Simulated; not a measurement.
**Run report: AlNi$_{2}$ (charge −0.2), single-point calculation**

- system: AlNi$_{2}$ (6 atoms in the cell, total charge −0.2)
- method: DFT PBE, scalar-relativistic, plane waves, PAW, no spin polarisation

The structure derives from a Materials Project entry. Figures and captions count atoms from 1; the log counts them from 0 in places.

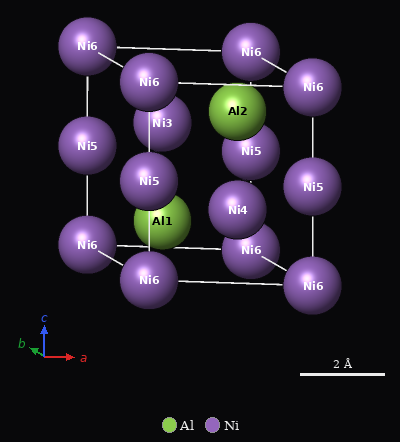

*The input geometry (spheres-only view of the cell of the calculation, seen slightly off an axis; atoms are numbered from 1 in the order of the input).*

Summary

```json
{"quantity": "outcome", "value": "converged"}
{"quantity": "space group (tolerance 0.01 Å)", "value": "P-3m1 (164)"}
{"quantity": "electrons treated", "value": "78.200"}
{"quantity": "free energy", "value": "−24433.6426 eV"}
{"quantity": "Fermi energy", "value": "15.887 eV"}
{"quantity": "gap on the k-point mesh", "value": "none (metallic)"}
{"quantity": "pressure", "value": "4.44 GPa"}
{"quantity": "largest force (length of the vector)", "value": "0.103 eV/Å"}
{"quantity": "hardware", "value": "2 threads of Intel Xeon (Granite Rapids), 32 GiB of memory available, shared host"}
{"quantity": "wall time", "value": "28 s (CPU time 55 s)"}
{"quantity": "peak memory", "value": "0.68 GiB"}
```

The run has no spin polarisation, so a magnetic state may lie lower.

Input file
```yaml
crystal:
  lattice:
    - [3.9740030242, 0.0, 0.0]
    - [-1.9870015121, 3.4415875737, 0.0]
    - [0.0, 0.0, 4.90425882]
  atoms:
    - { symbol: Al, position: [0.33333333, 0.66666667, 0.18987406] }
    - { symbol: Al, position: [0.66666667, 0.33333333, 0.81012594] }
    - { symbol: Ni, position: [0.33333333, 0.66666667, 0.68511004] }
    - { symbol: Ni, position: [0.66666667, 0.33333333, 0.31488996] }
    - { symbol: Ni, position: [0.0, 0.0, 0.5] }
    - { symbol: Ni, position: [0.0, 0.0, 0.0] }
total_charge: -0.2
basis:
  ecutwfc: 500
  fft_grid_basis: typed
kpoints:
  mp_grid: { grid: [12, 12, 8] }
hamiltonian:
  xc: pbe
scf:
  occupations: { method: gaussian, width: 0.05 }
output:
  forces: true
  stress: true
  eigenvalues: true
  bader: true
  write_density: true
  volumetric_format: npy
```

Run as:
```bash
dft run input.yaml --threads 2 --pin off --max-ram 4096MiB --backend cpu --events-out ev --progress --plain --runs-dir out
```

What the program printed
```
Engine: dft, x86_64-unknown-linux-gnu
Pseudopotentials: kind: paw
Pseudopotential: Al, paw, valence charge 3, recommended cutoff 420 eV (normal), Al.paw
Pseudopotential: Ni, paw, valence charge 18, recommended cutoff 420 eV (normal), Ni.paw
Functional definition: PBE
  parameter kappa = 0.804
  parameter beta = 0.06672455060314922
  exchange = pbe_x(kappa = kappa, mu = beta*pi^2/3)
  correlation = pbe_c(beta = beta)
Crystal: 6 atoms, lattice volume = 67.075 Å³
Basis set: ecut = 500 eV, 1727 PW (Γ), exchange–correlation on 60×60×72 points (8 copies of the dense FFT grid, shifted against one another)
Bands: 47, of which v1, the nominal top of the filled ones, is band 39 counted from 1 (38 counted from 0)
Symmetry: 12 space group operations
Space group: P-3m1 (ITA 164), of the structure as read, at distance tolerance 4.1e-5 Å
k-points: 131 of 1152
Non-local potential: Al, projectors of the file, l = 0: 2, l = 1: 2, l = 2: 1
Non-local potential: Ni, projectors of the file, l = 0: 3, l = 1: 2, l = 2: 3, l = 3: 1
PAW form: soft (Blöchl's): semilocal exchange-correlation on the pseudo side does not see the compensation charge
PAW one-centre angular grid: Al, 110 points (default); XC on 64 Gauss nodes
PAW one-centre angular grid: Ni, 590 points (default); XC on 64 Gauss nodes
Initial density: superposition of atomic densities (neutral atoms scaled as one to the charged cell's electrons: chi_scale 0, normalization atom), corrected by the library's trained network
Initial wavefunctions: pseudopotential atomic-orbital guess
Functional: x = pbe(κ = 0.804, μ = 0.2195149727645171), c = pbe(β = 0.06672455060314922)
SCF iter   1: F=—  HF=-24433.891378 eV  |F-HF|=—  |Δ(HF+E_count)|=         —  Δρ=6.19e-2  dr2=1.73e0  ethr=1.77e-3  ⟨swp⟩=6.6  Hψ=24245  notcnv=0  defer=20
preconditioner: auto → Kerker (q_TF=auto, 2.799 Å⁻¹)  [metal: Δε(μ)=0.005 eV  Ē_g=6.799 eV  σ=0.050 eV  W_gap=0.05  n_scr=22 (ndim 8)  ℏωp=30.8 eV  f_vac=0.000  D(μ)=2.67/eV (n_scr^D=22)]
SCF iter   2: F=—  HF=-24433.666554 eV  |F-HF|=—  |Δ(HF+E_count)|=   2.25e-1  Δρ=1.48e-2  dr2=1.53e-1  ethr=1.77e-3  ⟨swp⟩=2.3  Hψ=9407  notcnv=0  defer=308
SCF iter   3: F=—  HF=-24433.643049 eV  |F-HF|=—  |Δ(HF+E_count)|=   2.35e-2  Δρ=4.19e-3  dr2=2.04e-2  ethr=1.96e-4  ⟨swp⟩=2.1  Hψ=9994  notcnv=0  defer=308
SCF iter   4: F=—  HF=-24433.642891 eV  |F-HF|=—  |Δ(HF+E_count)|=   1.59e-4  Δρ=1.76e-3  dr2=2.33e-3  ethr=2.61e-5  ⟨swp⟩=2.0  Hψ=10574  notcnv=0  defer=308
SCF iter   5: F=—  HF=-24433.642614 eV  |F-HF|=—  |Δ(HF+E_count)|=   2.76e-4  Δρ=5.31e-4  dr2=2.87e-4  ethr=2.98e-6  ⟨swp⟩=2.5  Hψ=8178  notcnv=0  defer=308
SCF iter   6: F=—  HF=-24433.642563 eV  |F-HF|=—  |Δ(HF+E_count)|=   5.12e-5  Δρ=1.75e-4  dr2=1.69e-5  ethr=3.67e-7  ⟨swp⟩=2.0  Hψ=7908  notcnv=0  defer=308
SCF iter   7: F=—  HF=-24433.642627 eV  |F-HF|=—  |Δ(HF+E_count)|=   6.40e-5  Δρ=6.43e-5  dr2=1.86e-6  ethr=2.16e-8  ⟨swp⟩=2.2  Hψ=10575  notcnv=0  defer=308
SCF iter   8: F=—  HF=-24433.642627 eV  |F-HF|=—  |Δ(HF+E_count)|=   1.74e-7  Δρ=1.42e-5  dr2=1.04e-7  ethr=2.37e-9  ⟨swp⟩=2.5  Hψ=8620  notcnv=0  defer=308
SCF iter   9: F=-24433.642627 eV  HF=-24433.642627 eV  |F-HF|=1.13e-8  |Δ(HF+E_count)|=   1.87e-8  Δρ=5.02e-6  dr2=1.05e-8  ethr=1.28e-10  ⟨swp⟩=9.6  Hψ=28794  notcnv=0
SCF 1 converged in 9 iterations: F = -24433.642627 eV  dr2 = 1.05e-8
  greatest PAW one-centre occupation: 1.001 electrons in one spin orbital (limit 2), on the Ni atom at site 3 (counted from 0), in its partial waves of l = 1
SCF converged after 9 iterations
Free energy (F): -24433.642627 eV
Harris-Foulkes:  -24433.642627 eV  (|F-HF|=1.13e-8)
Internal energy: -24433.639637 eV  (E = F + TS)
E sigma→0 (E₀):  -24433.641132 eV
Entropy (-TS):   -0.002990 eV (-0.498 meV/atom)
Fermi energy:    15.887267 eV
--- Per-component energies (eV) ---
  E_band       = -1235.051095
  E_kinetic    = 1196.449567
  E_local      = -16585.352630  (includes V_loc(G=0)·N_el)
  E_nonlocal   = 2574.923794
  E_hartree    = 7108.331003
  E_xc         = -426.034609
  E_vxc        = -505.039970  (∫ρ·V_xc dr)
  E_paw        = -7466.857159  (= ΣΔE_a)
  E_vpaw       = -2132.694232  (= ΣTr[D̂ρ^β])
  E_aug_tail   = 0.000926  (compensation charges beyond the density's cutoff)
  E_ewald      = -10835.100529
  E_smearing   = -0.002990  (= −TS)
  E_closure    = -0.000000  (closes the sum)
  E_deformation_potential = -5.060466  (in the stress; not in F)
  Σ components = -24433.642627   (vs F -24433.642627, Δ=0.00e0)
--- Forces (eV/Å), atoms counted from 1 ---
  atom   1  Al    -0.00000000    -0.00000000     0.02168251
  atom   2  Al    -0.00000000     0.00000000    -0.02168251
  atom   3  Ni     0.00000000     0.00000000     0.10346228
  atom   4  Ni     0.00000000    -0.00000000    -0.10346228
  atom   5  Ni    -0.00000000    -0.00000000     0.00000000
  atom   6  Ni    -0.00000000    -0.00000000     0.00000000
  max |Σ_I F_I| component: 3.24e-17 eV/Å
--- Stress (GPa, compression-positive) ---
        4.460200       0.000000      -0.000000
        0.000000       4.460200      -0.000000
       -0.000000       0.000000       4.411926
  P = ⅓ Tr σ = 4.4441 GPa (44.441 kbar)
--- Band table (eV; the first three rows and the last of 131) ---
  k-point 0: bands = ["-87.3686", "-87.2773", "-87.2750", "-87.0133", "-47.7988", "-47.7988", "-47.7657", "-47.7335", "-47.7224", "-47.6828", "-47.6828", "-47.6816", "-47.6816", "-47.4284", "-47.4048", "-47.4048", "5.0829", "10.4352", "10.5987", "11.9440", "11.9440", "12.4373", "12.4373", "12.6472", "12.8854", "12.8854", "13.0911", "13.0911", "14.1986", "14.1986", "14.3952", "14.4513", "14.4701", "14.4701", "15.1697", "15.1697", "15.2951", "15.2951", "16.5228", "18.8931", "18.8931", "19.6216", "19.6216", "20.6091", "22.4387", "22.5429", "22.5429"]
  k-point 1: bands = ["-87.3685", "-87.2773", "-87.2750", "-87.0133", "-47.7987", "-47.7987", "-47.7639", "-47.7331", "-47.7225", "-47.6831", "-47.6831", "-47.6813", "-47.6813", "-47.4304", "-47.4048", "-47.4048", "5.1812", "9.5424", "11.2830", "11.9517", "11.9517", "12.3814", "12.3814", "12.7295", "12.9293", "12.9293", "13.0988", "13.0988", "14.1859", "14.1859", "14.3161", "14.5111", "14.5111", "14.5861", "15.1633", "15.1633", "15.2742", "15.2742", "16.7440", "18.9787", "18.9787", "19.6586", "19.6586", "20.6055", "22.1692", "22.2577", "22.2577"]
  k-point 2: bands = ["-87.3685", "-87.2773", "-87.2750", "-87.0134", "-47.7986", "-47.7986", "-47.7597", "-47.7318", "-47.7230", "-47.6837", "-47.6837", "-47.6808", "-47.6808", "-47.4356", "-47.4048", "-47.4048", "5.4713", "8.5299", "11.7479", "11.9673", "11.9673", "12.2888", "12.2888", "12.9568", "12.9605", "12.9605", "13.1464", "13.1464", "14.1856", "14.1856", "14.2617", "14.5922", "14.5922", "14.6146", "15.1474", "15.1474", "15.2183", "15.2183", "17.5285", "19.2184", "19.2184", "19.7665", "19.7665", "20.6025", "21.6872", "21.6872", "21.8240"]
  k-point 130: bands = ["-87.3683", "-87.2759", "-87.2759", "-87.0141", "-47.8002", "-47.8002", "-47.7524", "-47.7304", "-47.7304", "-47.6834", "-47.6834", "-47.6800", "-47.6791", "-47.4378", "-47.4053", "-47.4053", "9.5745", "9.5745", "10.4291", "10.4291", "10.5464", "11.2899", "12.9657", "12.9657", "13.0560", "13.2857", "13.2857", "13.4226", "13.6008", "13.6008", "14.0367", "14.2258", "14.2592", "14.2592", "14.9778", "14.9778", "15.0998", "15.3140", "15.3140", "15.5317", "15.8898", "15.8898", "23.7895", "23.9633", "23.9633", "24.1145", "24.1145"]
--- Bader charges: 6 sites ---
  site symbol  charge [e]  shift [e]
     0     Al      1.8315     0.0014
     1     Al      1.8316     0.0014
     2     Ni     -1.2376     0.0001
     3     Ni     -1.2376     0.0001
     4     Ni     -0.2902     0.0023
     5     Ni     -1.0978     0.0007
  estimated error of the sums over rays = 9.0e-4 e
```

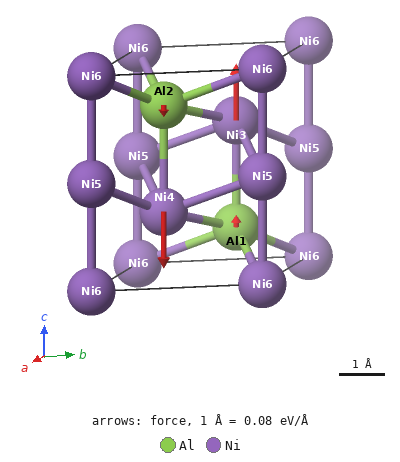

*Forces on the atoms as red arrows (ball-and-stick view of the cell of the calculation, seen slightly off an axis; atoms are numbered from 1 in the order of the input).*

The largest act on Ni3, Ni4 (0.10 eV/Å). The geometry is not a stationary point of this energy.

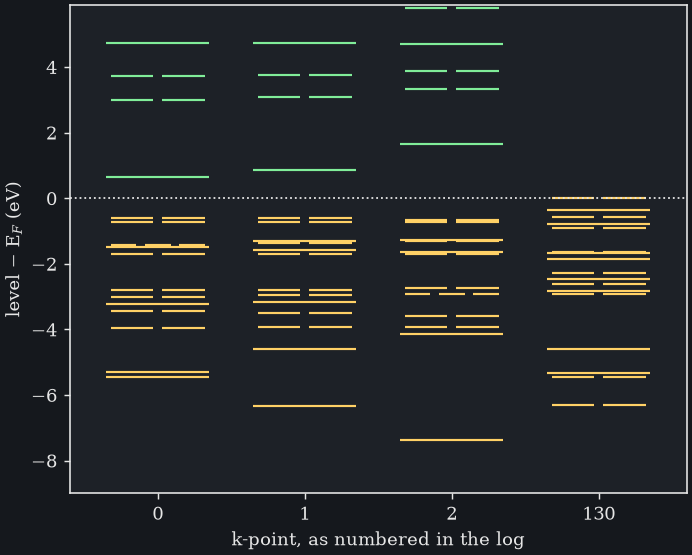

*Kohn–Sham levels near the Fermi level (dotted) at the few k-points that the log prints; levels within 0.02 eV of each other stand side by side.*

The system is metallic on the full mesh.
